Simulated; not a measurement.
# H_P in BP (F-43m), charge +2, part 2 of 2

One charge state (+2) of a hydrogen on a lattice site in BP (F-43m), run in a cell of 54 host atoms with 1 P taken out and 1 H put in.

Plane-wave PAW DFT, r2SCAN; relaxation and single points of a defect supercell at fixed charge in a uniform background.

So far: Starting point; Geometry, r2SCAN.

**2. Geometry, r2SCAN (continued)**

Level of this step: plane-wave PAW DFT, r2SCAN; relaxation of all atoms of a defect supercell at fixed charge in a uniform background.

Step by step:

| step | energy less that of the first step (eV) | largest force component (eV/Å) |
| --- | --- | --- |
| 1 | 0.0000 | 2.0480 |
| 2 | -1.5518 | 0.8793 |
| 3 | -1.9938 | 0.5034 |
| 4 | -2.2398 | 0.9582 |
| 5 | -2.6297 | 1.2516 |
| 6 | -2.9180 | 0.6528 |
| 7 | -2.9912 | 0.1723 |
| 8 | -2.9804 | 0.2213 |
| 9 | -3.0007 | 0.0249 |
| 10 | -3.0009 | 0.0163 |

Relaxation step 8 was tried and not accepted.

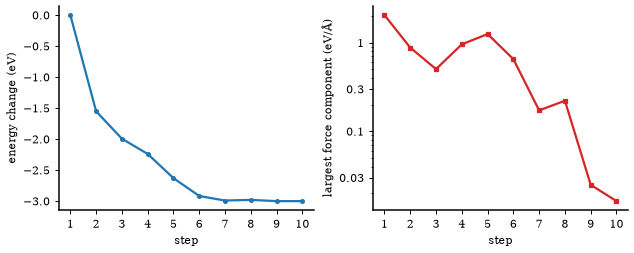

Energy and largest force along the relaxation.

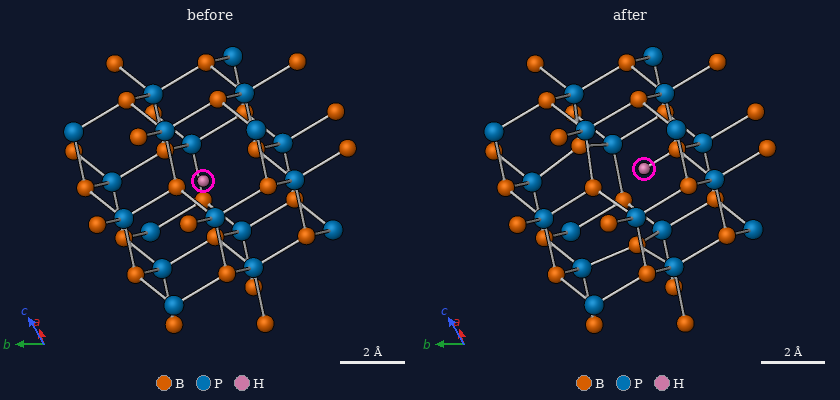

Before and after: the atoms that start within 5 Å of the centre. H10, which moves most, is ringed if it is among them.

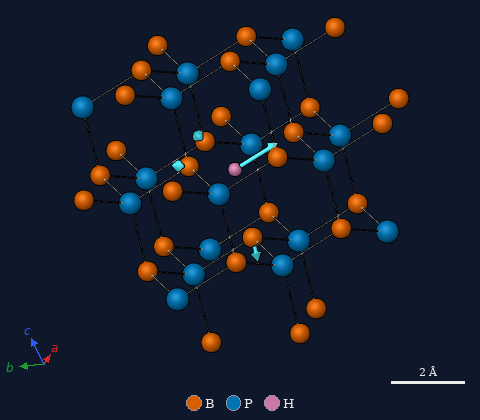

Displacements in the relaxation from the typed sites near the centre, exaggerated, the mean shift taken out; the longest in the cell stands for 0.75 Å.

The atoms that moved most (Å, from the sites as typed, ahead of the random displacement, the mean shift of all atoms taken out):

| atom | dx | dy | dz | length |
| --- | --- | --- | --- | --- |
| H10 | -0.437 | 0.430 | -0.437 | 0.753 |
| B35 | 0.172 | 0.158 | 0.172 | 0.289 |
| B17 | 0.171 | -0.169 | -0.158 | 0.288 |
| B33 | -0.158 | -0.169 | 0.171 | 0.288 |
| P52 | 0.012 | -0.006 | 0.026 | 0.029 |
| P14 | 0.026 | -0.006 | 0.012 | 0.029 |
| P16 | 0.012 | -0.017 | 0.013 | 0.025 |
| B23 | 0.015 | -0.007 | 0.015 | 0.023 |

The largest force component ends at 0.0163 eV/Å, within the tolerance of 0.02 eV/Å. The energy fell by 3.00 eV, counted from the randomly displaced start.

Neighbours of H10 at the end:

| atom | distance (Å) |
| --- | --- |
| B29 | 1.218 |
| B33 | 2.601 |
| B17 | 2.602 |
| P4 | 2.606 |
| B35 | 2.611 |
| P22 | 2.616 |
| P6 | 2.617 |
| P8 | 3.283 |
| P46 | 3.284 |
| P26 | 3.294 |
| P48 | 3.295 |
| P28 | 3.296 |
| P12 | 3.297 |

Among the atoms that came to bonding distance: B29–H10 1.22 Å (from 1.96).

**3. Single point**

This run also reports how far each state near the gap is spread, and the spin density at the nuclei.

The input, qp2_M2.point/input.yaml:

```yaml
crystal:
  checkpoint: "../qp2_M2.relax.run"
  host: checkpoint
total_charge: 2
basis:
  ecutwfc: 500
  xc_grid: 2
hamiltonian:
  xc: r2scan
kpoints:
  mp_grid: { grid: [2, 2, 2], shift: [0.5, 0.5, 0.5] }
magnetization:
  spin_polarized: true
  initial_magnetization: 2
  spin_locking: { lock_magnetization: hard }
scf:
  occupations: { method: fixed }
  max_iter: 100
output:
  forces: true
  eigenvalues: true
  charged_corrections:
    epsilon: 9.31
    static_epsilon: 9.42
    defect_position: [0.25, 0.583333, 0.583333]
  eigenstates: { localisation: true }
  populations: true
  efg: {}
  band_densities: [{ bands: [v1, v1] }, { bands: [c1, c1] }]
  write_density: true
  write_potential: true
  volumetric_format: npy
checkpoint:
  read: "../qp2_M2.relax.run"
  write: "../qp2_M2.point.run"
  compress: false
  write_wavefunctions: false
  write_every: 100000
```

Command:

```sh
> dft run input.yaml --threads 4 --pin off --max-ram 7536MiB --backend cpu --events-out ev --progress --plain --runs-dir out
```

Numbers of over 12 decimals in the logs are rounded to 6 here.

Output:

```text
[...]
crystal.checkpoint: the structure is that of <dir>, a `relax` run, at its step 10: its result, under r2scan at a charge of 2 e; 54 atoms read, 0 with a starting moment; crystal.structure_sha256 for this input is
[...]
Crystal: 54 atoms, lattice volume = 630.197 Å³
Basis set: ecut = 500 eV, 16049 PW (Γ), exchange–correlation on 144×144×144 points (8 copies of the dense FFT grid, shifted against one another)
Bands: 160, of which v1, the nominal top of the filled ones, is band 105 counted from 1 (104 counted from 0)
Symmetry: 1 space group operations
[...]
k-points: 4 of 8 (time reversal used)
[...]
Stability of the state it starts from, as read at its close in the collinear treatment: not read, because the mixer in use, unlike msr1, does not test its closes by its own steps (another_mixer); its run was given moments
Starting moments: Σ|m| = 2 μB on 54 of 54 sites; this step starts from the density that it was given
[...]
SCF iter   1: F=—  HF=-24020.220808 eV  |F-HF|=—  |Δ(HF+E_count)|=         —  Δρ=4.36e-7 (↑4.36e-7 ↓4.30e-7)  dr2=4.67e-9  dr2_τ=2.43e-11  dr2_m=2.15e-11  M=2.000 μB ∫|m|=2.168 μB  β_m=1.20  ethr=7.06e-12  ⟨swp⟩=3.5  Hψ=2991  notcnv=0
[...]
SCF iter   2: F=-24020.220808 eV  HF=-24020.220808 eV  |F-HF|=1.05e-9  |Δ(HF+E_count)|=  9.64e-10  Δρ=3.35e-7 (↑3.35e-7 ↓3.31e-7)  dr2=2.83e-9  dr2_τ=1.40e-11  dr2_m=7.44e-12  M=2.000 μB ∫|m|=2.168 μB  ethr=2.22e-12  ⟨swp⟩=7.2  Hψ=5242  notcnv=0
SCF 1 converged in 2 iterations: F = -24020.220808 eV  dr2 = 2.83e-9
[...]
this state was not tested for a lower state beside it, because the mixer in use, unlike msr1, does not test its closes by its own steps (another_mixer; see scf.mixing.algorithm and scf.lower_state_search)
SCF converged after 2 iterations
Magnetization: 2.0000 μB (106.0000 up, 104.0000 down)
Absolute magnetization: 2.1712 μB (∫|ρ↑−ρ↓|, with the PAW one-centre terms)
[...]
Per-site moments (μB) at R_I (Å): [(0.013957, 0.805873), (0.0073814, 0.806424), (0.015874, 0.804301), [... 51 left out ...]
Free energy (F): -24020.220808 eV
[...]
Internal energy: -24020.220808 eV  (E = F + TS)
E sigma→0 (E₀):  -24020.220808 eV
Fermi energy:    8.744547 (↑ 9.036514, ↓ 8.452580) eV
[...]
--- Forces (eV/Å), atoms counted from 1 ---
  atom   1  B     -0.00111634    -0.00062024     0.00132689
  atom   2  P      0.00050993    -0.00124169    -0.00119192
  [... 1 atom left out ...]
  atom   4  P     -0.00086536     0.00175280    -0.00436414
  [... 1 atom left out ...]
  atom   6  P     -0.00138050     0.00120697    -0.00372697
  [... 1 atom left out ...]
  atom   8  P     -0.00288247    -0.00242469    -0.00331347
  [... 1 atom left out ...]
  atom  10  H      0.01052950    -0.01499016     0.00914624
  [... 6 atoms left out ...]
  atom  17  B      0.00122982    -0.00231573     0.00052149
  [... 4 atoms left out ...]
  atom  22  P     -0.00033730     0.00163133    -0.00073576
  [... 6 atoms left out ...]
  atom  29  B     -0.01175465     0.01628666    -0.00954592
  [... 3 atoms left out ...]
  atom  33  B      0.00133428    -0.00155790     0.00321793
  [... 1 atom left out ...]
  atom  35  B      0.00137862    -0.00319004     0.00302321
  [... 10 atoms left out ...]
  atom  46  P     -0.00118342    -0.00014512    -0.00343803
  [... 8 atoms left out ...]
  max |Σ_I F_I| component: 1.60e-3 eV/Å
--- PAW observables at the nuclei: V_zz in 10²¹ V/m², potentials from the cell's mean, atoms counted from 1 ---
  [... 6 lines on atoms farther from the defect left out ...]
  atom   4  P  V_zz =    -1.498640   η = 0.4599   by run symmetry: allowed
            electrostatic potential = -1494.905760 V   contact ρ = 15990.694336 e/Å³   contact ρ_s (e/Å³): all electrons +0.088097, valence +0.068387
  [... 2 lines on atoms farther from the defect left out ...]
  atom   6  P  V_zz =    -0.907138   η = 0.8574   by run symmetry: allowed
[...]
atom   8  P  V_zz =    +1.298413   η = 0.3082   by run symmetry: allowed
[...]
atom  10  H  V_zz =    +1.784955   η = 0.0001   by run symmetry: allowed
[...]
atom  17  B  V_zz =    +2.765834   η = 0.0209   by run symmetry: allowed
[...]
atom  22  P  V_zz =    -0.899676   η = 0.8534   by run symmetry: allowed
[...]
atom  29  B  V_zz =    -0.730745   η = 0.2395   by run symmetry: allowed
[...]
atom  33  B  V_zz =    +2.766287   η = 0.0212   by run symmetry: allowed
[...]
atom  35  B  V_zz =    +2.683786   η = 0.0372   by run symmetry: allowed
[...]
atom  46  P  V_zz =    +1.305134   η = 0.2983   by run symmetry: allowed
[...]
--- Charged-cell corrections in eV (Makov–Payne, q = +2.000 e, ε = 9.310 of the electrons, 9.420 with the ions) ---
[...]
E_corr1          = +1.042108  (monopole, q²α_M/2εL)
  F Makov-Payne    = n/a  (the rows are of the electrons' constant alone; dft place-levels tells what screens the charge)
[...]
--- Band table (eV; the first three rows and the last of 8) ---
[...]
[... further k-points left out ...]
--- Löwdin populations: 54 sites ---
  site symbol       q [e]    m [muB]
     0      B      3.6568     0.0220
     1      P      4.2137     0.0094
  [... 1 atom left out ...]
     3      P      4.1996     0.0187
  [... 1 atom left out ...]
     5      P      4.2005     0.0180
  [... 1 atom left out ...]
     7      P      4.2008    -0.0086
  [... 1 atom left out ...]
     9      H      0.9371    -0.0020
  [... 6 atoms left out ...]
    16      B      3.4294     0.3106
  [... 4 atoms left out ...]
    21      P      4.2005     0.0179
  [... 6 atoms left out ...]
    28      B      3.6482     0.0650
  [... 3 atoms left out ...]
    32      B      3.4294     0.3099
  [... 1 atom left out ...]
    34      B      3.4387     0.3247
  [... 10 atoms left out ...]
    45      P      4.2008    -0.0086
  [... 8 atoms left out ...]
  spilling = 0.008585 (of n_electrons = 210.000000)
--- Band densities, each state counted as filled ---
  window                                       electrons  max residual (eV)  cut levels
  bands: [v1, v1]                    1.000000 + 1.000000             1.1e-5           0
  bands: [c1, c1]                    1.000000 + 1.000000             2.0e-5           0
```

It took 48 s on 4 threads of Arm Neoverse V2, shared host; peak memory 2.9 GiB; 3.1 min of CPU time.

From eigenstates.tsv, first k-point; energies on the run's zero. The participation number counts the atoms that a state is spread over, of 54; bands count from 0.

| spin | band | energy (eV) | occupation | participation | largest share on | share |
| --- | --- | --- | --- | --- | --- | --- |
| down | 98 | 7.296 | 1.00 | 37.6 | P2 | 0.05 |
| down | 99 | 7.434 | 1.00 | 46.1 | P22 | 0.03 |
| down | 100 | 7.625 | 1.00 | 48.1 | B23 | 0.03 |
| down | 101 | 7.706 | 1.00 | 46.2 | B7 | 0.03 |
| down | 102 | 7.707 | 1.00 | 46.6 | B9 | 0.03 |
| down | 103 | 8.453 | 1.00 | 46.6 | B13 | 0.03 |
| down | 104 | 8.550 | 0.00 | 46.1 | B9 | 0.03 |
| down | 105 | 9.662 | 0.00 | 15.1 | B35 | 0.17 |
| down | 106 | 10.526 | 0.00 | 14.5 | B35 | 0.20 |
| down | 107 | 10.743 | 0.00 | 34.6 | B17 | 0.09 |
| down | 108 | 10.889 | 0.00 | 51.6 | P50 | 0.03 |
| up | 100 | 7.546 | 1.00 | 46.9 | B15 | 0.04 |
| up | 101 | 7.609 | 1.00 | 45.3 | B7 | 0.03 |
| up | 102 | 7.653 | 1.00 | 44.7 | B9 | 0.04 |
| up | 103 | 8.299 | 1.00 | 42.7 | B33 | 0.05 |
| up | 104 | 8.400 | 1.00 | 44.8 | B9 | 0.04 |
| up | 105 | 9.037 | 1.00 | 16.4 | B35 | 0.17 |
| up | 106 | 9.829 | 0.00 | 10.1 | B35 | 0.26 |
| up | 107 | 10.190 | 0.00 | 9.3 | B17 | 0.22 |
| up | 108 | 10.862 | 0.00 | 51.6 | P36 | 0.03 |
| up | 109 | 10.884 | 0.00 | 50.4 | B33 | 0.03 |
| up | 110 | 10.933 | 0.00 | 50.6 | P30 | 0.03 |

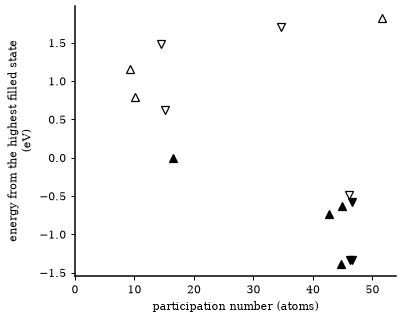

States next to the filling edge at the first k-point: energy against spread. Filled marks are occupied, open marks empty; triangles up and down are the spins.

Under r2SCAN at the first k-point of a 2×2×2 shifted mesh, the highest filled state is spin up, spread over 16 of 54 atoms, and the lowest empty one, 0.49 eV below it, is spin down, spread over 46 of 54 atoms.

Valence electrons by atom (Löwdin), nearest atoms first, with the excess over far atoms of the same element, which can also hold differences between inequivalent host sites (the log counts sites from 0):

| atom | distance from the centre (Å) | electrons | excess |
| --- | --- | --- | --- |
| H10 | 0.75 | 0.937 | - |
| B29 | 1.97 | 3.648 | 0.004 |
| B33 | 2.25 | 3.429 | -0.215 |
| B17 | 2.25 | 3.429 | -0.215 |
| B35 | 2.26 | 3.439 | -0.206 |
| P4 | 3.18 | 4.200 | -0.012 |
| P22 | 3.19 | 4.201 | -0.011 |
| P6 | 3.19 | 4.201 | -0.011 |

The largest moments in the atoms' spheres: B35 0.12, B17 0.11, B33 0.11, B27 0.02, B11 0.02, B9 0.02 μB.

Isotropic hyperfine couplings from the contact spin densities (Fermi contact term with core polarisation, no dipolar part), the largest:

| atom | isotope | distance from the centre (Å) | contact spin density (e/Å³) | A (MHz) |
| --- | --- | --- | --- | --- |
| B17 | 11B | 2.25 | 0.319 | 33.9 |
| B33 | 11B | 2.25 | 0.318 | 33.8 |
| B35 | 11B | 2.26 | 0.316 | 33.6 |
| B29 | 11B | 1.97 | 0.269 | 28.6 |
| H10 | 1H | 0.75 | 0.0708 | 23.5 |
| B49 | 11B | 4.94 | 0.164 | 17.5 |
| B31 | 11B | 4.95 | 0.160 | 17.0 |
| B53 | 11B | 4.95 | 0.160 | 17.0 |
| P22 | 31P | 3.19 | 0.101 | 13.6 |
| P6 | 31P | 3.19 | 0.101 | 13.6 |

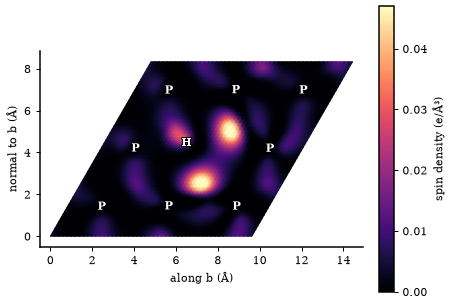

Spin density in the bc plane at fractional x = 0.250, through the centre, with atoms of P and H within 0.45 Å of it.

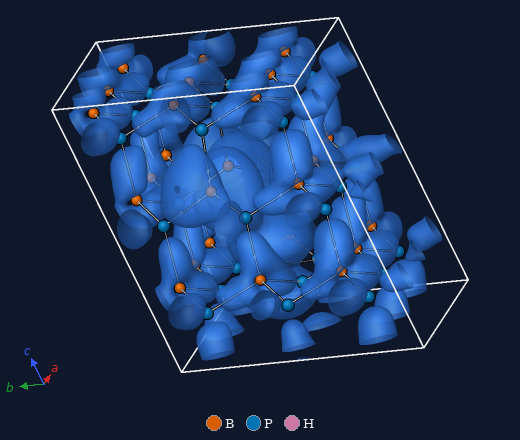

Surface of spin density = 0.0056 e/Å³, which holds about 70 % of the integral of its size.

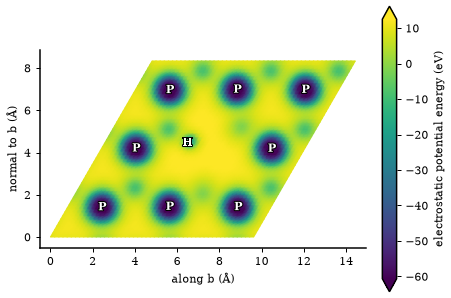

Electrostatic potential energy in the bc plane at fractional x = 0.250, through the centre, with atoms of P and H within 0.45 Å of it. With pseudopotentials it is smooth inside the atoms' cores, unlike the true potential.

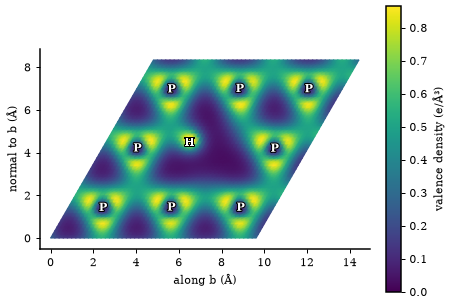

Valence density in the bc plane at fractional x = 0.250, through the centre, with atoms of P and H within 0.45 Å of it. It is the smooth field of the valence electrons, not physical close to the nuclei.

From the caveats of place-levels on the r2SCAN run of this state at a 2×2×2 shifted mesh, each cut to its opening words:

- charge +2 (2 μB): it parts from the run at its places by a charge that spreads by about 2.1 Å along one vector (1.4 Å or more is wide), by its potential at epsilon 9.31, taken [...]
- charge +2 (2 μB): its alignment with the host at atomic sites is doubtful: the mean over the far sites moves by -0.0859 eV from their farther parts to their nearer, more than [...]
- charge +2 (2 μB): its moments are held at its close (magnetization.spin_locking), by a field of 0.381 eV a Bohr magneton, and its energy and levels are of the state that this [...]
- charge +2 (2 μB): filled levels lie above empty ones at the fixed electron count
- charge +2 (2 μB): flagged: stability check not made

**4. Summary of results**

| Item | Value |
| --- | --- |
| charge | +2 |
| total moment | 2.00 μB, locked in the input |
| energy over the lowest state of this charge, uncorrected | 0.74 eV |
| energy gained in the first finished relaxation of this state as set up | 3.00 eV, from the randomly displaced start |
| largest displacement from the ideal sites | 0.75 Å |
| neighbours of H10 | B 1.22, B 2.60, B 2.60, P 2.61, B 2.61, P 2.62, P 2.62 Å |
| move of H10 off its site | 0.75 Å |
| highest filled state at the first k-point | spin up, spread over 16 of 54 atoms |
| lowest empty state at the first k-point | 0.49 eV below it, spin down, spread over 46 of 54 atoms |

In words: At charge +2 the cell relaxes by 3.00 eV from its start (a figure that depends in part on that start) in its first finished relaxation; after the last one (r2SCAN) atoms stand up to 0.75 Å from the ideal sites; at the first k-point the highest filled state is spread over 16 of 54 atoms and the lowest empty one lies 0.49 eV below it. place-levels (r2SCAN) holds charge +2 at 0 μB (lowest) and 2 μB (0.60 eV over the lowest), and puts (+2/+1) at -0.27 eV (with band filling) above the valence top, with a gap of 1.41 eV. Another run of this charge, with another spin or start, lies 0.74 eV lower under r2SCAN at a 2×2×2 shifted mesh, so this is not the ground state. The energy fell by 3.001 eV from the randomly displaced start; against the sites as typed, H10 ends farthest off, by 0.75 Å, once the mean shift is taken out. H10 ends 0.75 Å from where it was put, so the defect's name tells the start alone. Under r2SCAN the spin or a carrier reads as spread out; as far as it is, those hyperfine couplings shrink as the cell grows and aren't those of a centre alone. Limits: r2SCAN makes the gap too small and tends to spread out bound carriers.

[Logs are printed without paths, hosts, clocks, repeated set-up lines and the standing remarks that a program may print on its own settings, such as how far it seeks lower states.]

[Hosts, paths, dates, database ids (printed as entryN), source tags and the programs' standing remarks are cut or masked in the printed files.]

[A defect's name tells the site on which it was built; relaxed atoms can leave that site.]

[For some hosts the program warned that the k-mesh of the response run may be too coarse for force constants and the static dielectric constant; such warnings are not shown here.]
